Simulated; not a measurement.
# Bands of WSe₂ along high-symmetry lines

A single layer of WSe₂ with a hexagonal cell, 3.3 Å from its lowest to its highest nuclei, with a = 3.270 Å in the plane. The bands below were computed with PBEsol and spin–orbit coupling (a plane-wave cutoff of 420 eV and 9 × 9 × 1 k-points). Zero is the top of the valence band.

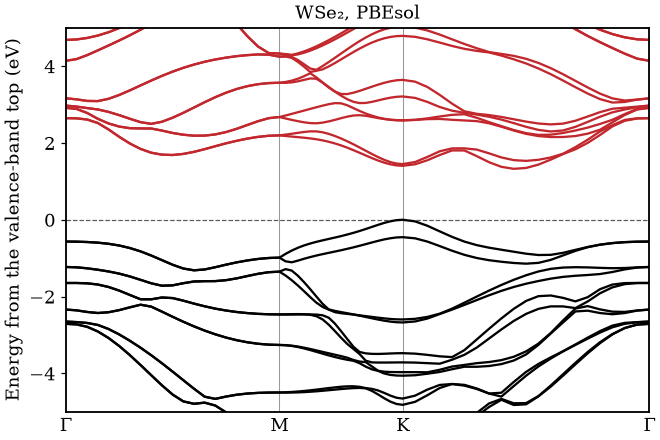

On the lines shown, the highest filled state is at K, the lowest empty one between K and Γ (about 45 % of the way from K). That makes an indirect gap of 1.33 eV. Vertical transitions start at 1.41 eV, at K. PBEsol as a rule gives too small a gap, so the measured one is probably larger.

Cost of the run (SCF, optical response and bands, PBEsol, spin-orbit, WSe2, 3 atoms, k-mesh 9×9×1, cutoff 420 eV, dense mesh 21×21×1): 2.7 min of wall time on 8 threads of Intel Xeon at 2.70GHz, shared host.
